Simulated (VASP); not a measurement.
# Electron bands of CaMoO₄ under strain

CaMoO₄, tetragonal, space group I4₁/a (No. 88), with a = 5.224 Å and c = 11.428 Å. Computed with PBEsol in VASP (6 × 6 × 6 k-points). Changes of the cell edges count from the unstrained cell. Each panel has its zero at its own valence-band top.

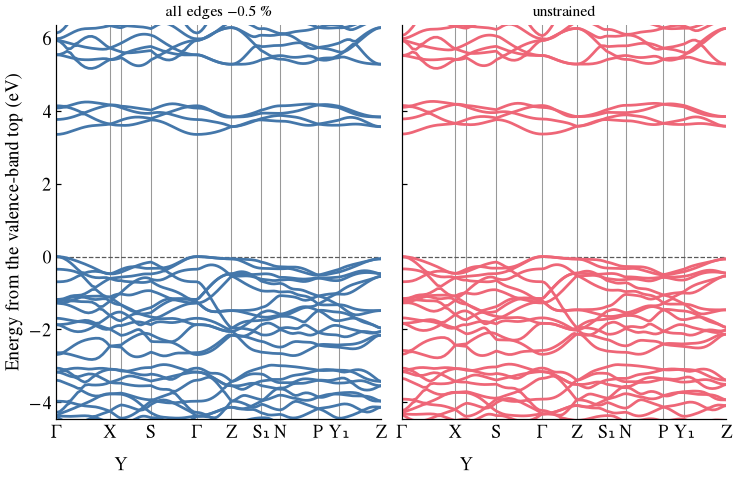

| cell | gap on the path (eV) | smallest vertical gap (eV) | valence top | conduction bottom |
| --- | --- | --- | --- | --- |
| all edges −0.5 % | 3.35 | 3.35 | Γ | Γ |
| unstrained | 3.36 | 3.36 | Γ | Γ |

The gap on this path changes by less than 0.02 eV. PBEsol as a rule gives too small a gap, so the measured one is probably larger. Spin–orbit coupling isn't included.

Measured cost of the runs behind these results (VASP, SCF and bands, PBEsol, CaMoO4, 12 atoms, k-mesh 6×6×6, cutoff 520 eV): 2 runs, 6.9 to 9.2 min each, on 8 MPI ranks of AMD EPYC 7R43 (Zen 3), shared host.
